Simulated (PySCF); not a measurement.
**SOF₂: NMR shifts, electronic excitations and K edges in gas and solvents**

Aim: compute the NMR shifts, electronic excitations and K edges of SOF₂ (`O=S(F)F`), and see what a dielectric continuum does where one was used.

The runs use PySCF 2.14.0, with density-fitted response routines of our own; the level of theory stands in each step. All values are computed, except where a source is named. Atoms are numbered from 0 throughout.

**What was measured.**

From NIST CCCBDB Release 22 (SRD 101), experimental polarizabilities, for the gas: polarisability 3.927 Å³.

The results are compared with them further down.

### Step 1. Starting geometry

4 atoms, charge 0, multiplicity 1; geometry from: GFN2-xTB. The atoms were then displaced at random by about 0.01 Å, so the start is not that level's minimum.

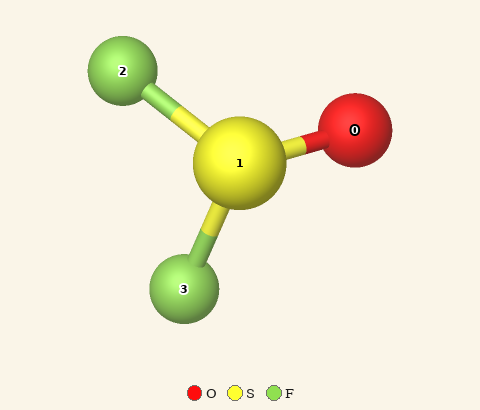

The starting geometry (oxygen red, sulfur yellow, fluorine green), atoms numbered; sticks join atoms by distance.

### Step 2. Relaxing the molecule at PBE0-D3(BJ)/def2-SVP

The job: settings as JSON, then the geometry in Å.

```
{"job": {"xc": "PBE0", "basis": "def2-SVP", "d3": "d3bj", "grid": 1, "shake": 0.01, "kind": "geom"}, "charge": 0, "multiplicity": 1}
O      1.413110    -0.126400    -0.165510
S      0.154370    -0.014860     0.506180
F     -0.703730     1.252520    -0.189910
F     -0.825750    -1.136630    -0.183760
```

Started as:

```bash
$ OMP_NUM_THREADS=1 python probes_run.py task.json out
```

One launch serves the whole session: the jobs run in the order shown.

The program printed:

```text
step   0  E = -672.30131140  max force = 0.029291
step   1  E = -672.29733872  max force = 0.042590
step   2  E = -672.30265925  max force = 0.022674
step   3  E = -672.30381020  max force = 0.002157
step   4  E = -672.30382364  max force = 0.001026
step   5  E = -672.30382883  max force = 0.000274
optimisation converged
```

Wall time 7.8 s (1 thread of Intel Xeon Platinum 8488C, shared host); peak memory 0.28 GiB.

Along the way: (the energy doesn't fall at every step)

```tsv
step	energy from step 0 (eV)	largest force component (eV/Å)
0	0.0000	1.5062
1	0.1081	2.1901
2	-0.0367	1.1659
3	-0.0680	0.1109
4	-0.0684	0.0528
5	-0.0685	0.0141
```

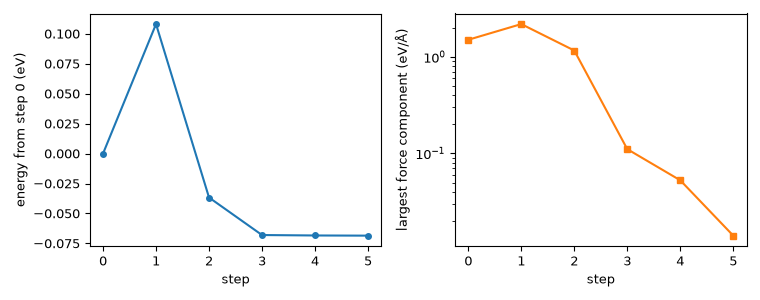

Energy and force, step by step.

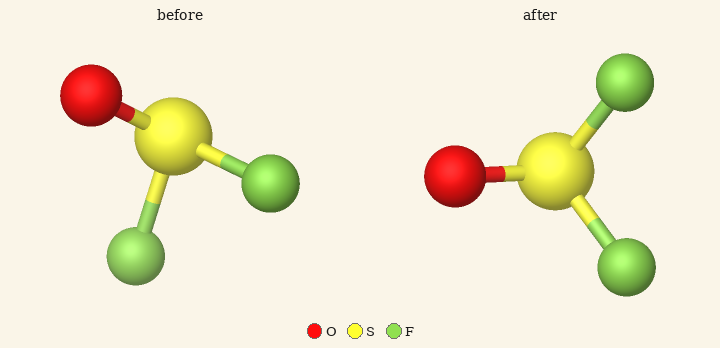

Before and after, at one scale.

Close pairs (by a distance rule), those that changed most:

```tsv
bond	before (Å)	after (Å)	change (Å)
S1–F2	1.681	1.616	-0.065
S1–F3	1.642	1.616	-0.025
O0–S1	1.431	1.437	+0.006
```

The end geometry stands in the next job.

```tsv
at the end point	value
point group (found at 0.08 Å tolerance)	Cs
rotational constants (GHz, main isotopes)	8.294, 8.064, 4.781
dipole moment (D)	1.85
```

### Step 3. Nuclear shieldings: PBE0/pcSseg-1 in acetone

The job: settings as JSON, then the geometry in Å.

```
{"job": {"kind": "nmr", "xc": "PBE0", "basis": "pcSseg-1", "solvent": "acetone", "pop": true}, "charge": 0, "multiplicity": 1}
O      0.866433    -0.949649    -0.597255
S     -0.042971    -0.377630     0.357019
F      0.511565     1.103122     0.692051
F     -1.297167     0.198876    -0.484151
```

With the program's defaults for keys left out, this is: GIAO PBE0/pcSseg-1 NMR shielding, non-relativistic, IEF-PCM acetone.

The program printed:

```text
coarse grid: 4888 points
cycle   1  E = -672.3936130422  dE =  8.667e-01  |g| = 9.972e-01  |ddm| = 2.261e+00
cycle   2  E = -671.9457484109  dE =  4.479e-01  |g| = 1.837e+00  |ddm| = 1.753e+00
cycle   3  E = -672.5544284839  dE = -6.087e-01  |g| = 3.099e-01  |ddm| = 1.240e+00
cycle   4  E = -672.5701014486  dE = -1.567e-02  |g| = 5.977e-02  |ddm| = 1.930e-01
cycle   5  E = -672.5706238516  dE = -5.224e-04  |g| = 8.509e-03  |ddm| = 3.855e-02
cycle   6  E = -672.5706353545  dE = -1.150e-05  |g| = 1.708e-03  |ddm| = 5.603e-03
cycle   7  E = -672.5706359289  dE = -5.745e-07  |g| = 3.650e-04  |ddm| = 2.019e-03
final grid: 46168 points
cycle   8  E = -672.6182321262  dE = -1.577e-05  |g| = 5.266e-03  |ddm| = 1.186e-02
cycle   9  E = -672.6182213870  dE =  1.074e-05  |g| = 9.345e-03  |ddm| = 7.912e-03
cycle  10  E = -672.6182364025  dE = -1.502e-05  |g| = 1.117e-03  |ddm| = 5.648e-03
cycle  11  E = -672.6182366119  dE = -2.094e-07  |g| = 8.346e-05  |ddm| = 8.647e-04
cycle  12  E = -672.6182366133  dE = -1.348e-09  |g| = 1.901e-05  |ddm| = 6.292e-05
cycle  13  E = -672.6182366133  dE = -2.944e-11  |g| = 1.419e-05  |ddm| = 1.691e-05
converged SCF energy = -672.6182366133

GIAO shielding tensors (ppm)
atom      isotropic    diamagn.    paramagn.     s11        s22        s33       span
  0 O       -4.563     397.176    -401.739   -193.675     53.011    126.976    320.651
  1 S      -76.449    1046.832   -1123.281   -373.046   -149.003    292.702    665.748
  2 F      101.289     476.786    -375.497    -81.490     64.975    320.383    401.873
  3 F      101.231     476.787    -375.556    -81.932     65.266    320.360    402.291
```

Wall time 4.4 s (1 thread of Intel Xeon Platinum 8488C, shared host); peak memory 0.36 GiB.

The references, computed at this level on geometries of the same kind, shield at (ppm): 19F CFCl3 180.4, 17O H2O 342.8, 33S CS2 495. Their shielding less the atom's gives the shift. The references are single molecules in the same continuum, so shifts against H2O, NH3, PH3, H3PO4 or CFCl3 are not on the usual liquid scales and can be off by tens of ppm. Atoms listed in one row are averaged.

```tsv
atoms	environment	σ (ppm)	δ (ppm)
O0	S=O oxygen	-4.6	347.3
S1	sulfur bonded to 2 F, O	-76	572
F2, F3	fluorine bonded to S	101.3	79.1
```

The run also stored atomic charges by several schemes (e):

```tsv
atoms	Mulliken	IAO	Hirshfeld	ESP fit
O0	-0.49	-0.76	-0.28	-0.34
S1	1.19	1.67	0.56	0.67
F2, F3	-0.35	-0.46	-0.14	-0.17
```

Hirshfeld charges:

```tsv
atom	value (e)
O0	-0.28
S1	0.56
F2	-0.14
F3	-0.14
```

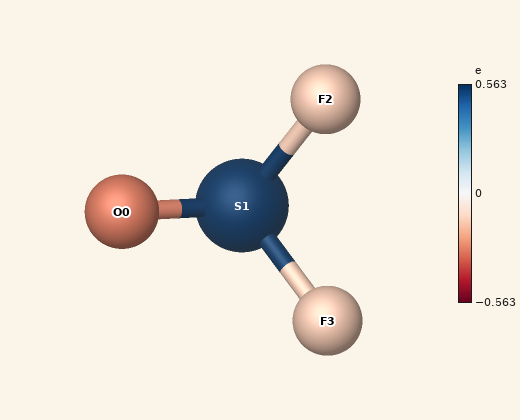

Hirshfeld charges, as colours on the atoms.

Mayer bond orders: O0–S1 1.90, S1–F2 0.87, S1–F3 0.87.

### Step 4. NMR shieldings: PBE0/pcSseg-1 in benzene

The job: settings as JSON, then the geometry in Å.

```
{"job": {"kind": "nmr", "xc": "PBE0", "basis": "pcSseg-1", "solvent": "benzene", "pop": false}, "charge": 0, "multiplicity": 1}
O      0.866433    -0.949649    -0.597255
S     -0.042971    -0.377630     0.357019
F      0.511565     1.103122     0.692051
F     -1.297167     0.198876    -0.484151
```

With the program's defaults for keys left out, this is: GIAO PBE0/pcSseg-1 NMR shielding, non-relativistic, IEF-PCM benzene.

The program printed:

```text
coarse grid: 4888 points
cycle   1  E = -672.3838539882  dE =  8.764e-01  |g| = 1.012e+00  |ddm| = 2.261e+00
cycle   2  E = -671.8414322522  dE =  5.424e-01  |g| = 1.967e+00  |ddm| = 1.847e+00
cycle   3  E = -672.5451658156  dE = -7.037e-01  |g| = 3.626e-01  |ddm| = 1.353e+00
cycle   4  E = -672.5670664700  dE = -2.190e-02  |g| = 6.817e-02  |ddm| = 2.323e-01
cycle   5  E = -672.5677488097  dE = -6.823e-04  |g| = 9.849e-03  |ddm| = 4.355e-02
cycle   6  E = -672.5677652986  dE = -1.649e-05  |g| = 2.183e-03  |ddm| = 6.253e-03
cycle   7  E = -672.5677662520  dE = -9.533e-07  |g| = 4.165e-04  |ddm| = 2.440e-03
final grid: 46168 points
cycle   8  E = -672.6153624500  dE = -1.581e-05  |g| = 5.292e-03  |ddm| = 1.193e-02
cycle   9  E = -672.6153505544  dE =  1.190e-05  |g| = 9.641e-03  |ddm| = 8.136e-03
cycle  10  E = -672.6153667010  dE = -1.615e-05  |g| = 1.254e-03  |ddm| = 6.006e-03
cycle  11  E = -672.6153669727  dE = -2.717e-07  |g| = 9.908e-05  |ddm| = 9.545e-04
cycle  12  E = -672.6153669745  dE = -1.814e-09  |g| = 3.186e-05  |ddm| = 7.590e-05
cycle  13  E = -672.6153669746  dE = -1.227e-10  |g| = 1.527e-05  |ddm| = 2.326e-05
converged SCF energy = -672.6153669746

GIAO shielding tensors (ppm)
atom      isotropic    diamagn.    paramagn.     s11        s22        s33       span
  0 O      -12.983     396.683    -409.666   -208.118     44.114    125.055    333.172
  1 S      -73.900    1047.024   -1120.924   -372.913   -145.575    296.787    669.700
  2 F       96.685     476.739    -380.054    -87.410     59.613    317.853    405.264
  3 F       96.653     476.740    -380.088    -87.816     59.938    317.836    405.651
```

It took 3 s on 1 thread of Intel Xeon Platinum 8488C, shared host; peak memory 0.36 GiB.

This run: δ O0 351.8, S1 569, F2 82.1 ppm (means over like atoms).

### Step 5. Excited states and response: CAM-B3LYP/def2-SVPD

The job: settings as JSON, then the geometry in Å.

```
{"job": {"kind": "uv", "xc": "CAM-B3LYP", "basis": "def2-SVPD", "dynamic": true, "nstates": 6, "ntriplets": 0}, "charge": 0, "multiplicity": 1}
O      0.866433    -0.949649    -0.597255
S     -0.042971    -0.377630     0.357019
F      0.511565     1.103122     0.692051
F     -1.297167     0.198876    -0.484151
```

With the program's defaults for keys left out, this is: TDDFT CAM-B3LYP/def2-SVPD, vertical, gas phase, core orbitals frozen in the response.

The program printed:

```text
coarse grid: 4888 points
cycle   1  E = -672.4226898638  dE =  8.474e-01  |g| = 9.887e-01  |ddm| = 2.453e+00
cycle   2  E = -672.1187642391  dE =  3.039e-01  |g| = 1.633e+00  |ddm| = 1.928e+00
cycle   3  E = -672.6046141488  dE = -4.858e-01  |g| = 2.399e-01  |ddm| = 1.239e+00
cycle   4  E = -672.6142083608  dE = -9.594e-03  |g| = 6.779e-02  |ddm| = 1.861e-01
cycle   5  E = -672.6149465978  dE = -7.382e-04  |g| = 1.183e-02  |ddm| = 5.345e-02
cycle   6  E = -672.6149725632  dE = -2.597e-05  |g| = 1.449e-03  |ddm| = 1.017e-02
cycle   7  E = -672.6149734826  dE = -9.194e-07  |g| = 3.865e-04  |ddm| = 3.082e-03
final grid: 46168 points
cycle   8  E = -672.6896406583  dE = -3.943e-06  |g| = 2.880e-03  |ddm| = 1.004e-02
cycle   9  E = -672.6896395874  dE =  1.071e-06  |g| = 3.926e-03  |ddm| = 3.686e-03
cycle  10  E = -672.6896419681  dE = -2.381e-06  |g| = 3.212e-04  |ddm| = 2.249e-03
cycle  11  E = -672.6896419828  dE = -1.477e-08  |g| = 1.682e-04  |ddm| = 3.000e-04
cycle  12  E = -672.6896419882  dE = -5.391e-09  |g| = 3.509e-05  |ddm| = 1.602e-04
cycle  13  E = -672.6896419885  dE = -3.322e-10  |g| = 3.854e-06  |ddm| = 3.933e-05
converged SCF energy = -672.6896419885

Static polarisability (au): isotropic 26.812, principal 22.763 27.017 30.657

Singlet excitations
state   eV       nm        f      main configurations
  1   6.4947    190.9   0.02883   H->L 0.94
  2   7.6697    161.7   0.00988   H->L+1 0.52, H-1->L 0.43
  3   8.4257    147.2   0.01265   H-2->L 0.91
  4   8.7490    141.7   0.00087   H-1->L+1 0.88
  5   8.8254    140.5   0.12689   H-1->L 0.42, H->L+1 0.36
  6   9.2705    133.7   0.06986   H->L+3 0.78, H->L+6 0.14
```

Run time: 6.1 s. Hardware: 1 thread of Intel Xeon Platinum 8488C, shared host; peak memory 0.41 GiB.

Frontier orbitals and where they lie:

```tsv
orbital	eV	atoms
HOMO−3	-14.60	F3 48 %, F2 47 %
HOMO−2	-13.56	O0 43 %, F2 20 %, F3 20 %
HOMO−1	-12.76	O0 65 %, F2 13 %, F3 13 %
HOMO	-11.46	O0 47 %, S1 29 %, F3 12 %
LUMO	-0.67	S1 56 %, O0 20 %, F2 12 %
LUMO+1	0.38	S1 59 %, O0 14 %, F3 13 %
LUMO+2	1.13	S1 83 %, F3 6 %, F2 6 %
```

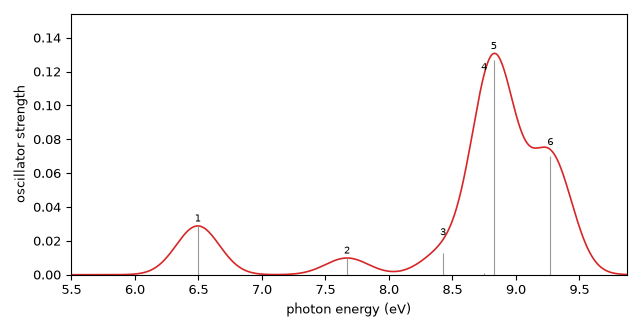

Absorption spectrum from the 6 singlet states computed; above the last one it falls off for lack of states. Lines are broadened to a width of 0.40 eV (Gaussian).

Ground-state properties from the same run:

```tsv
property	computed	measured
dipole moment (D)	1.87	–
polarisability (Å³)	3.97	3.93
HOMO–LUMO gap (eV)	10.80	–
−ε(HOMO) (eV)	11.46	–
C6 with itself (au)	361	–
```

Measured: gas; NIST CCCBDB Release 22 (SRD 101), experimental polarizabilities.

[end of part 1 of 2]
